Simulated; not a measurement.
# (ZnO)2 ring (Zn2O2): single points with varied inputs

Aim: run (ZnO)2 ring (Zn2O2) under a spread of inputs, and see what each costs and gives.

Method: the settings change from run to run; program: unnamed code, Gaussian basis.

### 1 The molecule

The structure was relaxed beforehand with r2SCAN-D4/def2-SVP.

4 atoms, charge 0, spin multiplicity 1.

Atoms are counted from 1 here; the program's logs count them from 0.

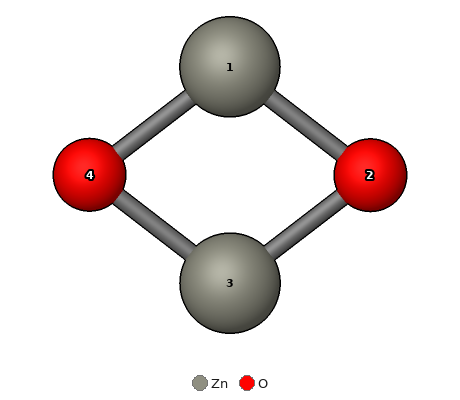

The geometry (zinc grey, oxygen red); atoms are numbered from 1 in the order of the file.

### 2 PBE0-DH/def2-mTZVPP

This run has relativity set to scalar.

File in.yaml:

```yaml
crystal:
  periodic: [false, false, false]
  atoms:
    - {symbol: Zn, position_ang: [0.731616, 0.637044, 0.612785]}
    - {symbol: O, position_ang: [0.181595, 0.908091, -1.160920]}
    - {symbol: Zn, position_ang: [-0.731625, -0.637042, -0.612784]}
    - {symbol: O, position_ang: [-0.181587, -0.908092, 1.160919]}
basis:
  gaussian: {orbitals: def2-mTZVPP}
hamiltonian: {xc: {name: PBE0-DH}, pseudopotentials: {relativity: scalar}}
scf: {omitted_lower_state_checks: [starts]}
output: {forces: true}
```

The run is started by

```bash
> dft run in.yaml --threads 4 --pin off --events-out ev --progress --plain --max-ram 3916MiB
```

Standard output, cut to the lines that bear on the results:

```text
Functional definition: PBE0-DH
  name "PBE0-DH"
  cite "Brémond & Adamo, J. Chem. Phys. 135, 024106 (2011) doi:10.1063/1.3604569"
  cite "Perdew, Burke & Ernzerhof, Phys. Rev. Lett. 77, 3865 (1996) doi:10.1103/PhysRevLett.77.3865"
[...]
1157 factors; integrals over basis functions are off by at most 1.8e-4 eV
[...]
mean field -101624.49356078 eV, -3734.6312548030 hartree, gradient 2.0e-6 eV, S^2 0.000000; 0 other end points of the search recorded, 0 dependent functions left out
12 core orbitals not correlated: weight in the atoms' cores, before any rotation towards them, 1.000 or more for the frozen orbitals, at most 0.000 for the correlated occupied ones
reference -101624.49358242 eV, -3734.6312555982 hartree; 26, 26 occupied and 76, 76 virtual orbitals, 1157 factors
second order -49.02335149 eV of doubles, -0.00000000 eV of singles
[...]
Total energy: -101630.62150136 eV, -3734.8564524655 hartree
Relativity: scalar
Atom 0 at     0.731616     0.637044     0.612785 Å, force    -0.010227    -0.008741    -0.008912 eV/Å
Atom 1 at     0.181595     0.908091    -1.160920 Å, force    -0.032667    -0.163888     0.209827 eV/Å
Atom 2 at    -0.731625    -0.637042    -0.612784 Å, force     0.010312     0.008785     0.008919 eV/Å
Atom 3 at    -0.181587    -0.908092     1.160919 Å, force     0.032581     0.163845    -0.209834 eV/Å
Dipole moment:    -0.000013     0.000001     0.000001 e Å
Checks for a lower state left out: starts
```

Wall time 6 s (4 threads of Arm Neoverse V1, shared host).

Largest force 0.268 eV/Å, dipole 0.00 D.

### 3 PBE0/6-31G*

in.yaml, as its differences from that of step 2:

```diff
@@ -8,5 +8,4 @@
 basis:
-  gaussian: {orbitals: def2-mTZVPP}
-hamiltonian: {xc: {name: PBE0-DH}, pseudopotentials: {relativity: scalar}}
-scf: {omitted_lower_state_checks: [starts]}
+  gaussian: {orbitals: "6-31G*"}
+hamiltonian: {xc: {name: PBE0}}
 output: {forces: true}
```

Launched as before.

Standard output, cut to the lines that bear on the results:

```text
Functional definition: PBE0
  name "PBE0"
  cite "Adamo & Barone, J. Chem. Phys. 110, 6158 (1999) doi:10.1063/1.478522"
  cite "Perdew, Burke & Ernzerhof, Phys. Rev. Lett. 77, 3865 (1996) doi:10.1103/PhysRevLett.77.3865"
  parent pbe
[...]
901 factors; integrals over basis functions are off by at most 1.1e-3 eV
[...]
mean field -100896.56720776 eV, -3707.8804547356 hartree, gradient 1.4e-5 eV, S^2 0.000000; 0 other end points of the search recorded, 0 dependent functions left out
[...]
reference -100896.56724009 eV, -3707.8804559235 hartree; 38, 38 occupied and 64, 64 virtual orbitals, 901 factors
Total energy: -100896.56724009 eV, -3707.8804559235 hartree
Atom 0 at     0.731616     0.637044     0.612785 Å, force    -0.646694    -0.562968    -0.541941 eV/Å
Atom 1 at     0.181595     0.908091    -1.160920 Å, force    -0.106722    -0.534086     0.683036 eV/Å
Atom 2 at    -0.731625    -0.637042    -0.612784 Å, force     0.646779     0.563005     0.541946 eV/Å
Atom 3 at    -0.181587    -0.908092     1.160919 Å, force     0.106638     0.534049    -0.683041 eV/Å
Dipole moment:    -0.000012     0.000001     0.000000 e Å
```

It took 2.1 s on 4 threads of Arm Neoverse V1, shared host.

Largest force 1.014 eV/Å, dipole 0.00 D.

### 4 revPBE/def2-SVPD

Options: D3(BJ) dispersion.

in.yaml, as its differences from that of step 3:

```diff
@@ -8,4 +8,4 @@
 basis:
-  gaussian: {orbitals: "6-31G*"}
-hamiltonian: {xc: {name: PBE0}}
-output: {forces: true}
+  gaussian: {orbitals: def2-SVPD}
+hamiltonian: {xc: {name: revPBE}, dispersion: d3bj}
+scf: {omitted_lower_state_checks: [starts]}
```

Same command.

Standard output, cut to the lines that bear on the results:

```text
Functional definition: revPBE
  name "revPBE"
  cite "Zhang & Yang, Phys. Rev. Lett. 80, 890 (1998) doi:10.1103/PhysRevLett.80.890"
  cite "Perdew, Burke & Ernzerhof, Phys. Rev. Lett. 77, 3865 (1996) doi:10.1103/PhysRevLett.77.3865"
[...]
1128 factors; their error is unknown
[...]
mean field -100907.85651159 eV, -3708.2953289993 hartree, gradient 5.2e-6 eV, S^2 0.000000; 0 other end points of the search recorded, 0 dependent functions left out
reference -100907.85656406 eV, -3708.2953309272 hartree; 38, 38 occupied and 76, 76 virtual orbitals, 1128 factors
Total energy: -100908.04114748 eV, -3708.3021142431 hartree
Checks for a lower state left out: starts
```

Wall time 1.3 s (4 threads of Arm Neoverse V1, shared host).

### 5 r2SCAN0/def2-mTZVPP

Options: D4 dispersion.

in.yaml, as its differences from that of step 4:

```diff
@@ -8,4 +8,5 @@
 basis:
-  gaussian: {orbitals: def2-SVPD}
-hamiltonian: {xc: {name: revPBE}, dispersion: d3bj}
+  gaussian: {orbitals: def2-mTZVPP}
+hamiltonian: {xc: {name: r2SCAN0}, dispersion: d4}
 scf: {omitted_lower_state_checks: [starts]}
+output: {forces: true}
```

Same command.

Standard output, cut to the lines that bear on the results:

```text
Functional definition: r2SCAN0
  name "r2SCAN0"
  cite "Bursch, Neugebauer, Ehlert & Grimme, J. Chem. Phys. 156, 134105 (2022) doi:10.1063/5.0086040"
  cite "Furness, Kaplan, Ning, Perdew & Sun, J. Phys. Chem. Lett. 11, 8208 (2020) doi:10.1021/acs.jpclett.0c02405"
  cite "Furness, Kaplan, Ning, Perdew & Sun, J. Phys. Chem. Lett. 11, 9248 (2020) doi:10.1021/acs.jpclett.0c03077"
  parent r2scan
[...]
1157 factors; integrals over basis functions are off by at most 1.8e-4 eV
[...]
mean field -100927.55473401 eV, -3709.0192253211 hartree, gradient 9.4e-6 eV, S^2 0.000000; 0 other end points of the search recorded, 0 dependent functions left out
[...]
reference -100927.55474550 eV, -3709.0192257434 hartree; 38, 38 occupied and 76, 76 virtual orbitals, 1157 factors
Total energy: -100927.57836953 eV, -3709.0200939104 hartree
Atom 0 at     0.731616     0.637044     0.612785 Å, force     0.012977     0.011470     0.010508 eV/Å
Atom 1 at     0.181595     0.908091    -1.160920 Å, force    -0.041391    -0.207543     0.265651 eV/Å
Atom 2 at    -0.731625    -0.637042    -0.612784 Å, force    -0.012888    -0.011426    -0.010500 eV/Å
Atom 3 at    -0.181587    -0.908092     1.160919 Å, force     0.041303     0.207499    -0.265659 eV/Å
Dipole moment:    -0.000013     0.000001     0.000001 e Å
Checks for a lower state left out: starts
```

It took 3.7 s on 4 threads of Arm Neoverse V1, shared host.

Largest force 0.340 eV/Å, dipole 0.00 D.

### 6 The runs in one table

| level | charge | multiplicity | geometry | functions | energy (eV) | time |
| --- | --- | --- | --- | --- | --- | --- |
| PBE0-DH/def2-mTZVPP | 0 | 1 | relaxed | 114 | -101630.622 | 6 s |
| PBE0/6-31G* | 0 | 1 | relaxed | 102 | -100896.567 | 2.1 s |
| revPBE/def2-SVPD | 0 | 1 | relaxed | 114 | -100908.041 | 1.3 s |
| r2SCAN0/def2-mTZVPP | 0 | 1 | relaxed | 114 | -100927.578 | 3.7 s |

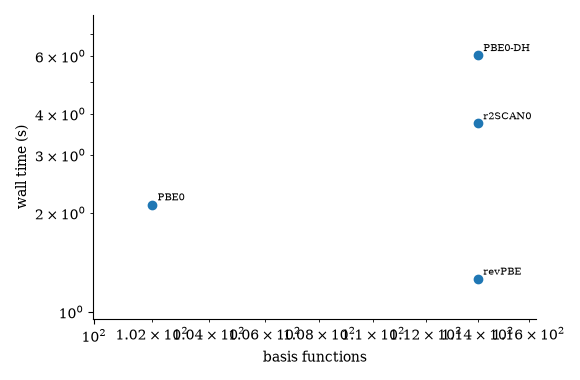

Wall time against the number of basis functions (shared host).

### 7 Outcome

| quantity | value |
| --- | --- |
| runs | 4 |
| quickest | revPBE/def2-SVPD, 1.3 s |
| slowest | PBE0-DH/def2-mTZVPP, 6 s |
| spread of total energies, same state and geometry | 734.1 eV |
| dipole, same state and geometry | 0.00 to 0.00 D |

Run time spans a factor of 5, from revPBE/def2-SVPD to PBE0-DH/def2-mTZVPP. The jobs differ in tasks and options as well as level. The totals spread over 734 eV; they can't be compared across methods or bases. Some of these runs are scalar-relativistic and others not, which shifts the totals of all-electron atoms past neon by several eV an atom and more; core potentials, where a basis has them, take the core out of the total altogether. At the r2SCAN-D4/def2-SVP geometry and in the same state, the sound runs without point charges leave forces up to 1.01 eV/Å (PBE0/6-31G*).
